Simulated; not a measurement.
# Atomic motion in the optical modes of CdBr₂

CdBr₂ in the trigonal space group R3̄m. The arrows show how the atoms move in three of the vibrations at the zone centre; half a period later all arrows turn round. Modes computed with LDA by linear response (a plane-wave cutoff of 420 eV and 6 × 6 × 6 k-points).

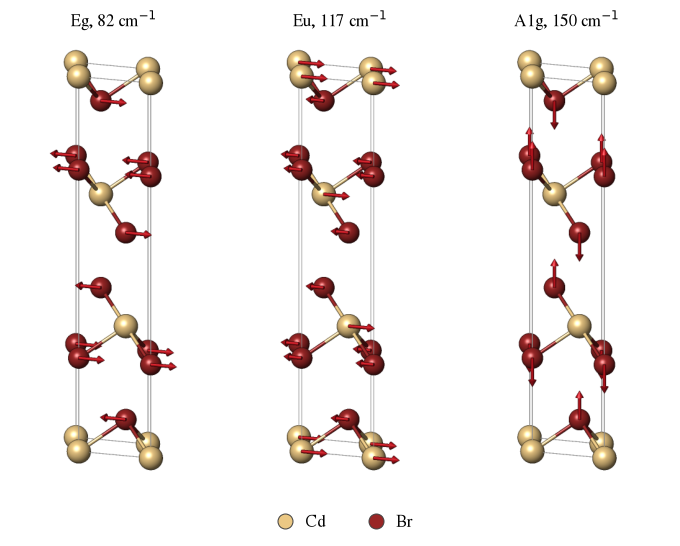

The Eg mode at 82 cm⁻¹ is twofold, so the motion can also point elsewhere; in it the Cd atom stays at rest and the Br atoms move. It absorbs no infrared light. The Eu mode at 117 cm⁻¹ is twofold, so the motion can also point elsewhere; in it Cd has 59 % of the kinetic energy. It absorbs infrared light. The A1g mode at 150 cm⁻¹: only Br atoms move. It absorbs no infrared light. The electric field that a polar vibration sets up near the zone centre splits off a longitudinal mode at a higher frequency, which isn't drawn here.

Measured cost: 47 s on 4 threads of Arm Neoverse V1, shared host (DFPT phonons, LDA, CdBr2, 3 atoms, k-mesh 6×6×6, cutoff 420 eV).
